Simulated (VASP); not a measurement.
# PbMoO₄: crystal structure

Wulfenite (PbMoO₄) (space group I4₁/a, No. 88), a = 5.432 Å and c = 11.955 Å. The picture shows the structure after relaxing cell and atoms with PBEsol in VASP.

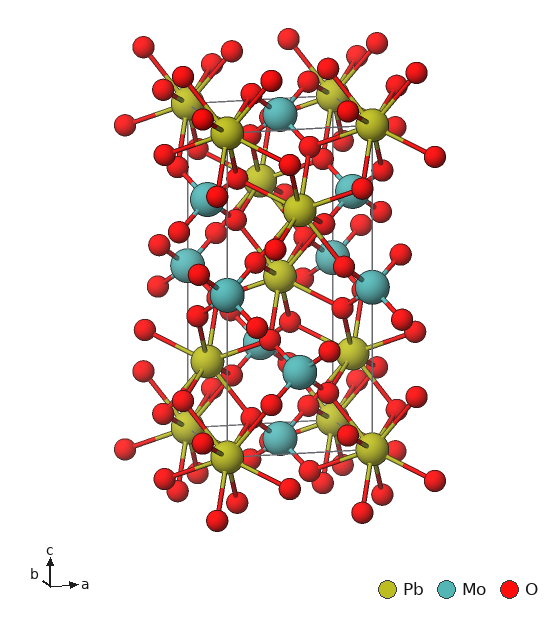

Thin lines mark the conventional cell. Atoms beyond the cell are drawn where they complete the neighbours of those inside.

## Questions

1. How many O atoms surround each Pb, and how far away?
2. How many O atoms surround each Mo, and how are they arranged?
3. And seen from O: to which atoms is it bound?

## Answers

1. Eight O, 2.59–2.62 Å away.
2. Four O, at the corners of a tetrahedron, 1.78 Å away.
3. To one Mo and two Pb.

Cost of the run (VASP, cell relaxation, PBEsol, MoPbO4, 12 atoms, k-mesh 4×4×4, cutoff 560 eV): 6.7 min of wall time on 8 MPI ranks of AMD EPYC 7R43 (Zen 3), shared host.
